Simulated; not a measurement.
# Magnetic state of DyClO from several starts, part 2 of 3

Aim: find out whether DyClO carries moments, and which collinear order costs least.

Plane-wave spin-polarised DFT; first run at PBE with U = 6 eV on Dy f; each input names its own settings.

So far. Step 2 (Run 1 (ferro ++)): The run ends ferromagnetic, with moments up to 4.91 μB.

In doubt: a part-filled 4f shell, where there is one, can sit in one of many states, so energies may not be the lowest and differences between runs may mislead.

**3. Start 2: antiferro +−**

Level of this step: PBE with U = 6 eV on Dy f; plane-wave spin-polarised DFT, collinear, default PAW files, self-consistent single point.

Now an order with opposed moments, at the same cutoff and smearing.

To compare like with like, the orbital state of the lowest run so far is carried over.

The input, input.yaml:

```yaml
crystal:
  lattice:
    - [3.910189, 0.0, 0.0]
    - [0.0, 3.910189, 0.0]
    - [0.0, 0.0, 6.723644]
  atoms:
    - { symbol: Dy, position: [0.0, 0.5, 0.166866], spin: 5.0 }
    - { symbol: Dy, position: [0.5, 0.0, 0.833134], spin: -5.0 }
    - { symbol: Cl, position: [0.0, 0.5, 0.627766] }
    - { symbol: Cl, position: [0.5, 0.0, 0.372234] }
    - { symbol: O, position: [0.0, 0.0, 0.0] }
    - { symbol: O, position: [0.5, 0.5, 0.0] }
magnetization:
  spin_polarized: true
kpoints:
  mp_grid: { grid: [6, 6, 4] }
hamiltonian:
  xc: pbe
  hubbard:
    occupation_matrices:
      a0_more:
        matrix:
          - [0.9958, 0.0, 0.0, 0.0, 0.0001, 0.0, 0.0]
          - [0.0, 0.9963, -0.0002, 0.0, 0.0, 0.0004, 0.0]
          - [0.0, -0.0002, 0.9963, 0.0, 0.0, 0.0, -0.0004]
          - [0.0, 0.0, 0.0, 0.995, 0.0, 0.0, 0.0]
          - [0.0001, 0.0, 0.0, 0.0, 0.9958, 0.0, 0.0]
          - [0.0, 0.0004, 0.0, 0.0, 0.0, 0.9957, -0.0001]
          - [0.0, 0.0, -0.0004, 0.0, 0.0, -0.0001, 0.9957]
      a0_less:
        matrix:
          - [0.0083, 0.0, 0.0, 0.0, -0.0003, 0.0, 0.0]
          - [0.0, 0.6823, -0.1607, 0.0, 0.0, 0.4262, -0.0672]
          - [0.0, -0.1607, 0.6823, 0.0, 0.0, 0.0672, -0.4262]
          - [0.0, 0.0, 0.0, 0.02, 0.0, 0.0, 0.0]
          - [-0.0003, 0.0, 0.0, 0.0, 0.0078, 0.0, 0.0]
          - [0.0, 0.4262, 0.0672, 0.0, 0.0, 0.3269, -0.1603]
          - [0.0, -0.0672, -0.4262, 0.0, 0.0, -0.1603, 0.3269]
      a1_more:
        matrix:
          - [0.9958, 0.0, 0.0, 0.0, -0.0001, 0.0, 0.0]
          - [0.0, 0.9963, 0.0002, 0.0, 0.0, 0.0004, 0.0]
          - [0.0, 0.0002, 0.9963, 0.0, 0.0, 0.0, -0.0004]
          - [0.0, 0.0, 0.0, 0.995, 0.0, 0.0, 0.0]
          - [-0.0001, 0.0, 0.0, 0.0, 0.9958, 0.0, 0.0]
          - [0.0, 0.0004, 0.0, 0.0, 0.0, 0.9957, 0.0001]
          - [0.0, 0.0, -0.0004, 0.0, 0.0, 0.0001, 0.9957]
      a1_less:
        matrix:
          - [0.0083, 0.0, 0.0, 0.0, 0.0003, 0.0, 0.0]
          - [0.0, 0.6823, 0.1607, 0.0, 0.0, 0.4262, 0.0672]
          - [0.0, 0.1607, 0.6823, 0.0, 0.0, -0.0672, -0.4262]
          - [0.0, 0.0, 0.0, 0.02, 0.0, 0.0, 0.0]
          - [0.0003, 0.0, 0.0, 0.0, 0.0078, 0.0, 0.0]
          - [0.0, 0.4262, -0.0672, 0.0, 0.0, 0.3269, 0.1603]
          - [0.0, 0.0672, -0.4262, 0.0, 0.0, 0.1603, 0.3269]
    sites:
      - { site: 0, l: f, u_eff: 6.0, starting_ns: [{ spin: up, occupation_matrix: a0_more }, { spin: down, occupation_matrix: a0_less }] }
      - { site: 1, l: f, u_eff: 6.0, starting_ns: [{ spin: up, occupation_matrix: a1_less }, { spin: down, occupation_matrix: a1_more }] }
scf:
  occupations: { method: fermi_dirac, width: 0.1 }
  lower_state_search: "off"
checkpoint:
  write: ground.run
  compress: false
  write_wavefunctions: false
  write_every: 100000
```

Command:

```bash
> dft run input.yaml --threads 4 --pin off --max-ram 8192MiB --backend cpu --events-out ev --progress --plain --runs-dir out
```

Numbers of over 12 decimals in the logs are rounded to 6 here.

Output:

```text
Warning: crystal.symmetry: narrowed to the stabiliser of the occupation matrices — unitary ops 8 → 4, anti-unitary 8 → 4; lowered by the specified shells (site 0, l: f), (site 1, l: f); largest admitted image defect 1.3e-15, smallest excluded 3.2e-1 — at a splitting's scale: the group the occupation matrices' own texture admits
[...]
Crystal: 6 atoms, lattice volume = 102.802 Å³
Basis set: ecut = 420 eV, 2047 PW (Γ)
Bands: 46, of which v1, the nominal top of the filled ones, is band 33 counted from 1 (32 counted from 0)
Symmetry: 4 space group operations
k-points: 39 of 144 (time reversal used)
[...]
Starting moments: Σ|m| = 10 μB on 2 of 6 sites
[...]
SCF iter   1: F=—  HF=-24517.561208 eV  |F-HF|=—  |Δ(HF+E_count)|=         —  Δρ=6.34e-2 (↑6.34e-2 ↓6.34e-2)  dr2=3.85e1  dr2_m=2.38e-1  M=-0.000 μB ∫|m|=8.713 μB  β_m=0.30  ethr=3.10e-3  ⟨swp⟩=5.2  Hψ=13022  notcnv=0  defer=25
[...]
SCF iter   7: F=—  HF=-24516.225629 eV  |F-HF|=—  |Δ(HF+E_count)|=   4.58e-2  Δρ=1.23e-3 (↑1.23e-3 ↓1.23e-3)  dr2=3.21e-3  dr2_m=7.13e-5  M=-0.000 μB ∫|m|=10.097 μB  β_m=0.30  ethr=3.84e-5  ⟨swp⟩=2.5  Hψ=5650  notcnv=0  defer=234
[...]
spin-set hold released at iteration 7 (site moments contracting): the magnetisation degrees of freedom join the quasi-Newton model from the next iteration; the mixer history was flushed
SCF iter   8: F=—  HF=-24516.248459 eV  |F-HF|=—  |Δ(HF+E_count)|=   2.28e-2  Δρ=9.94e-4 (↑9.94e-4 ↓9.94e-4)  dr2=1.73e-3  dr2_m=5.84e-5  M=-0.000 μB ∫|m|=10.094 μB  β_m=0.65  ethr=4.87e-6  ⟨swp⟩=2.0  Hψ=6230  notcnv=0  defer=234
[...]
SCF iter  15: F=-24516.273945 eV  HF=-24516.273945 eV  |F-HF|=1.51e-8  |Δ(HF+E_count)|=   1.77e-7  Δρ=1.82e-6 (↑1.82e-6 ↓1.81e-6)  dr2=1.25e-8  dr2_m=1.12e-9  M=-0.000 μB ∫|m|=10.091 μB  ethr=5.21e-11  ⟨swp⟩=3.6  Hψ=9268  notcnv=0
SCF 1 converged in 15 iterations: F = -24516.273945 eV  dr2 = 1.25e-8
[...]
SCF converged after 15 iterations
Magnetization: -0.0000 μB (33.0000 up, 33.0000 down)
Absolute magnetization: 10.0881 μB (∫|ρ↑−ρ↓|, with the PAW one-centre terms)
[...]
Per-site moments (μB) at R_I (Å): [(4.913045, 0.929834), (-4.913045, 0.929834), (0.0016468, 1.274849), (-0.00164678, 1.274849), (6.436774602253414e-8, 0.929834), (6.436774638923651e-8, 0.929834)]
Free energy (F): -24516.273945 eV
[...]
Internal energy: -24516.273945 eV  (E = F + TS)
E sigma→0 (E₀):  -24516.273945 eV
Entropy (-TS):   -0.000000 eV (-0.000 meV/atom)
Fermi energy:    10.913630 eV
[...]
--- Specified on-site occupations, and those of the state reported ---
  electrons in the specified blocks: 18.0502 specified, 18.0523 found
  site 0 (l=f) ↓: largest change of an orbital's occupation 0.0007; electrons 2.0545 specified, 2.0555 found; spectral distance 0.0005
  site 1 (l=f) ↑: largest change of an orbital's occupation 0.0007; electrons 2.0545 specified, 2.0555 found; spectral distance 0.0005
[...]
Occupation matrices written to <dir>
```

Elapsed: 14 s, on 4 threads of Arm Neoverse V2, shared host; peak memory 0.63 GiB.

Site moment by atom:

| atom | site moment (μB) |
| --- | --- |
| Dy1 | 4.91 |
| Dy2 | -4.91 |
| Cl3 | 0.00 |
| Cl4 | 0.00 |
| O5 | 0.00 |
| O6 | 0.00 |

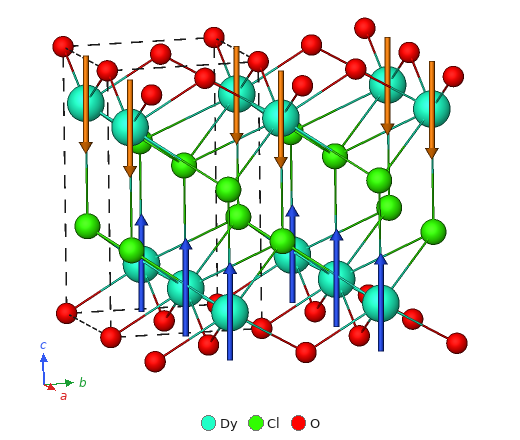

Site moment as arrows, the longest 4.91 μB. Up and down stand for the sign. Arrows give size and sign along the axis of quantisation, drawn up and down the page. The two directions have two colours. 2×2×1 cells are drawn. Some periodic images of atoms are drawn too.

The run ends antiferromagnetic, with moments up to 4.91 μB, 0.421 meV an atom below the first run in free energy.

**4. Order 3, typed as antiferro q=(0,0,1/2) +−−+**

Wavevectors q are in fractions of the reciprocal vectors of the first cell as typed.

To compare like with like, the orbital state of the lowest run so far is carried over.

The cell is doubled to 12 atoms to hold this order.

The input, input.yaml:

```yaml
crystal:
  lattice:
    - [3.910189, 0.0, 0.0]
    - [0.0, 3.910189, 0.0]
    - [0.0, 0.0, 13.447288]
  atoms:
    - { symbol: Dy, position: [0.0, 0.5, 0.083433], spin: 5.0 }
    - { symbol: Dy, position: [0.0, 0.5, 0.583433], spin: -5.0 }
    - { symbol: Dy, position: [0.5, 0.0, 0.416567], spin: -5.0 }
    - { symbol: Dy, position: [0.5, 0.0, 0.916567], spin: 5.0 }
    - { symbol: Cl, position: [0.0, 0.5, 0.313883] }
    - { symbol: Cl, position: [0.0, 0.5, 0.813883] }
    - { symbol: Cl, position: [0.5, 0.0, 0.186117] }
    - { symbol: Cl, position: [0.5, 0.0, 0.686117] }
    - { symbol: O, position: [0.0, 0.0, 0.0] }
    - { symbol: O, position: [0.0, 0.0, 0.5] }
    - { symbol: O, position: [0.5, 0.5, 0.0] }
    - { symbol: O, position: [0.5, 0.5, 0.5] }
magnetization:
  spin_polarized: true
kpoints:
  mp_grid: { grid: [6, 6, 2] }
hamiltonian:
  xc: pbe
  hubbard:
    occupation_matrices:
      a0_more:
        matrix:
          - [0.9958, 0.0, 0.0, 0.0, 0.0001, 0.0, 0.0]
          - [0.0, 0.9963, -0.0002, 0.0, 0.0, 0.0004, 0.0]
          - [0.0, -0.0002, 0.9963, 0.0, 0.0, 0.0, -0.0004]
          - [0.0, 0.0, 0.0, 0.995, 0.0, 0.0, 0.0]
          - [0.0001, 0.0, 0.0, 0.0, 0.9958, 0.0, 0.0]
          - [0.0, 0.0004, 0.0, 0.0, 0.0, 0.9957, -0.0001]
          - [0.0, 0.0, -0.0004, 0.0, 0.0, -0.0001, 0.9957]
      a0_less:
        matrix:
          - [0.0084, 0.0, 0.0, 0.0, -0.0003, 0.0, 0.0]
          - [0.0, 0.6825, -0.1603, 0.0, 0.0, 0.4262, -0.0671]
          - [0.0, -0.1603, 0.6825, 0.0, 0.0, 0.0671, -0.4262]
          - [0.0, 0.0, 0.0, 0.0201, 0.0, 0.0, 0.0]
          - [-0.0003, 0.0, 0.0, 0.0, 0.0077, 0.0, 0.0]
          - [0.0, 0.4262, 0.0671, 0.0, 0.0, 0.3268, -0.1599]
          - [0.0, -0.0671, -0.4262, 0.0, 0.0, -0.1599, 0.3268]
      a1_more:
        matrix:
          - [0.9958, 0.0, 0.0, 0.0, -0.0001, 0.0, 0.0]
          - [0.0, 0.9963, 0.0002, 0.0, 0.0, 0.0004, 0.0]
          - [0.0, 0.0002, 0.9963, 0.0, 0.0, 0.0, -0.0004]
          - [0.0, 0.0, 0.0, 0.995, 0.0, 0.0, 0.0]
          - [-0.0001, 0.0, 0.0, 0.0, 0.9958, 0.0, 0.0]
          - [0.0, 0.0004, 0.0, 0.0, 0.0, 0.9957, 0.0001]
          - [0.0, 0.0, -0.0004, 0.0, 0.0, 0.0001, 0.9957]
      a1_less:
        matrix:
          - [0.0084, 0.0, 0.0, 0.0, 0.0003, 0.0, 0.0]
          - [0.0, 0.6825, 0.1603, 0.0, 0.0, 0.4262, 0.0671]
          - [0.0, 0.1603, 0.6825, 0.0, 0.0, -0.0671, -0.4262]
          - [0.0, 0.0, 0.0, 0.0201, 0.0, 0.0, 0.0]
          - [0.0003, 0.0, 0.0, 0.0, 0.0077, 0.0, 0.0]
          - [0.0, 0.4262, -0.0671, 0.0, 0.0, 0.3268, 0.1599]
          - [0.0, 0.0671, -0.4262, 0.0, 0.0, 0.1599, 0.3268]
    sites:
      - { site: 0, l: f, u_eff: 6.0, starting_ns: [{ spin: up, occupation_matrix: a0_more }, { spin: down, occupation_matrix: a0_less }] }
      - { site: 1, l: f, u_eff: 6.0, starting_ns: [{ spin: up, occupation_matrix: a0_less }, { spin: down, occupation_matrix: a0_more }] }
      - { site: 2, l: f, u_eff: 6.0, starting_ns: [{ spin: up, occupation_matrix: a1_less }, { spin: down, occupation_matrix: a1_more }] }
      - { site: 3, l: f, u_eff: 6.0, starting_ns: [{ spin: up, occupation_matrix: a1_more }, { spin: down, occupation_matrix: a1_less }] }
scf:
  occupations: { method: fermi_dirac, width: 0.1 }
  lower_state_search: "off"
checkpoint:
  write: ground.run
  compress: false
  write_wavefunctions: false
  write_every: 100000
```

Output:

```text
[...]
Crystal: 12 atoms, lattice volume = 205.603 Å³
Basis set: ecut = 420 eV, 4069 PW (Γ)
Bands: 92, of which v1, the nominal top of the filled ones, is band 66 counted from 1 (65 counted from 0)
Symmetry: 8 space group operations
k-points: 20 of 72
[...]
Starting moments: Σ|m| = 20 μB on 4 of 12 sites
[...]
Free energy (F): -49032.542764 eV
[...]
Internal energy: -49032.542764 eV  (E = F + TS)
E sigma→0 (E₀):  -49032.542764 eV
Entropy (-TS):   -0.000000 eV (-0.000 meV/atom)
Fermi energy:    10.912504 eV
[...]
--- Specified on-site occupations, and those of the state reported ---
  electrons in the specified blocks: 36.1016 specified, 36.1027 found
[...]
Occupation matrices written to <dir>
[key lines of the parts left out:]
SCF converged after 15 iterations
Magnetization: 0.0000 μB (66.0000 up, 66.0000 down)
```

Wall time 14 s (4 threads); peak memory 1 GiB; 56 s of CPU time.

Site moment by atom:

| atom | site moment (μB) |
| --- | --- |
| Dy1 | 4.91 |
| Dy2 | -4.91 |
| Dy3 | -4.91 |
| Dy4 | 4.91 |
| Cl5 | 0.00 |
| Cl6 | 0.00 |
| Cl7 | 0.00 |
| Cl8 | 0.00 |
| O9 | -0.01 |
| O10 | 0.01 |
| O11 | -0.01 |
| O12 | 0.01 |

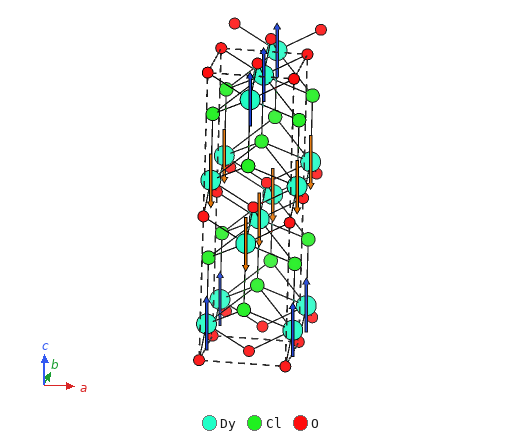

Site moment as arrows, the longest 4.91 μB. Up and down stand for the sign. Arrows give size and sign along the axis of quantisation, drawn up and down the page. The two directions have two colours. 1×2×1 cells are drawn. Some periodic images of atoms are drawn too.

The run ends antiferromagnetic, with moments up to 4.91 μB.

**5. Order 4, typed as antiferro q=(1/2,1/2,0) +−+−**

The density is converged from the given moments; the state reached depends on that start.

The shells start from the occupation matrices of the lowest run so far, in the hope that the orders share one orbital state.

This order needs a doubled cell of 12 atoms.

This run holds the same structure in another cell (a 3.910 → 7.820 Å, b 3.910 → 5.530 Å, c 13.447 → 6.724 Å, γ 90.0 → 45.0°).

Changes to input.yaml since step 4:

```diff
@@ -2,18 +2,18 @@
   lattice:
-    - [3.910189, 0.0, 0.0]
-    - [0.0, 3.910189, 0.0]
-    - [0.0, 0.0, 13.447288]
+    - [7.820378, 0.0, 0.0]
+    - [3.910189, 3.910189, 0.0]
+    - [0.0, 0.0, 6.723644]
   atoms:
-    - { symbol: Dy, position: [0.0, 0.5, 0.083433], spin: 5.0 }
-    - { symbol: Dy, position: [0.0, 0.5, 0.583433], spin: -5.0 }
-    - { symbol: Dy, position: [0.5, 0.0, 0.416567], spin: -5.0 }
-    - { symbol: Dy, position: [0.5, 0.0, 0.916567], spin: 5.0 }
-    - { symbol: Cl, position: [0.0, 0.5, 0.313883] }
-    - { symbol: Cl, position: [0.0, 0.5, 0.813883] }
-    - { symbol: Cl, position: [0.5, 0.0, 0.186117] }
-    - { symbol: Cl, position: [0.5, 0.0, 0.686117] }
+    - { symbol: Dy, position: [0.75, 0.5, 0.166866], spin: 5.0 }
+    - { symbol: Dy, position: [0.25, 0.5, 0.166866], spin: -5.0 }
+    - { symbol: Dy, position: [0.25, 0.0, 0.833134], spin: 5.0 }
+    - { symbol: Dy, position: [0.75, 0.0, 0.833134], spin: -5.0 }
+    - { symbol: Cl, position: [0.75, 0.5, 0.627766] }
+    - { symbol: Cl, position: [0.25, 0.5, 0.627766] }
+    - { symbol: Cl, position: [0.25, 0.0, 0.372234] }
+    - { symbol: Cl, position: [0.75, 0.0, 0.372234] }
     - { symbol: O, position: [0.0, 0.0, 0.0] }
-    - { symbol: O, position: [0.0, 0.0, 0.5] }
+    - { symbol: O, position: [0.5, 0.0, 0.0] }
+    - { symbol: O, position: [0.0, 0.5, 0.0] }
     - { symbol: O, position: [0.5, 0.5, 0.0] }
-    - { symbol: O, position: [0.5, 0.5, 0.5] }
 magnetization:
@@ -21,3 +21,3 @@
 kpoints:
-  mp_grid: { grid: [6, 6, 2] }
+  mp_grid: { grid: [3, 6, 4] }
 hamiltonian:
@@ -65,4 +65,4 @@
       - { site: 1, l: f, u_eff: 6.0, starting_ns: [{ spin: up, occupation_matrix: a0_less }, { spin: down, occupation_matrix: a0_more }] }
-      - { site: 2, l: f, u_eff: 6.0, starting_ns: [{ spin: up, occupation_matrix: a1_less }, { spin: down, occupation_matrix: a1_more }] }
-      - { site: 3, l: f, u_eff: 6.0, starting_ns: [{ spin: up, occupation_matrix: a1_more }, { spin: down, occupation_matrix: a1_less }] }
+      - { site: 2, l: f, u_eff: 6.0, starting_ns: [{ spin: up, occupation_matrix: a1_more }, { spin: down, occupation_matrix: a1_less }] }
+      - { site: 3, l: f, u_eff: 6.0, starting_ns: [{ spin: up, occupation_matrix: a1_less }, { spin: down, occupation_matrix: a1_more }] }
 scf:
```

Output:

```text
[...]
Crystal: 12 atoms, lattice volume = 205.603 Å³
Basis set: ecut = 420 eV, 4051 PW (Γ)
Bands: 92, of which v1, the nominal top of the filled ones, is band 66 counted from 1 (65 counted from 0)
Symmetry: 4 space group operations
k-points: 24 of 72 (time reversal used)
[...]
Starting moments: Σ|m| = 20 μB on 4 of 12 sites
[...]
Free energy (F): -49032.547945 eV
[...]
Internal energy: -49032.547945 eV  (E = F + TS)
E sigma→0 (E₀):  -49032.547945 eV
Entropy (-TS):   -0.000000 eV (-0.000 meV/atom)
Fermi energy:    10.920575 eV
[...]
--- Specified on-site occupations, and those of the state reported ---
  electrons in the specified blocks: 36.1016 specified, 36.1042 found
[...]
Occupation matrices written to <dir>
[key lines of the parts left out:]
SCF converged after 15 iterations
Magnetization: 0.0000 μB (66.0000 up, 66.0000 down)
```

The job ended after 17 s (4 threads; peak memory 1.1 GiB; 68 s of CPU time).

The run ends antiferromagnetic, with moments up to 4.91 μB, 0.426 meV an atom below the first run in free energy.

(Part 2 of 3 ends here.)

[Logs and program files are shortened in this print: banners, set-up blocks, solver, clock and traceback lines can be left out without a mark of their own.]

[Logs are printed without paths, hosts, clocks, repeated set-up lines and the standing remarks that a program may print on its own settings, such as how far it seeks lower states.]

[Hosts, paths, dates, database ids (printed as entryN), source tags and the programs' standing remarks are cut or masked in the printed files.]

[Where a cell is said to come from a database of computed structures, the database is the Materials Project.]
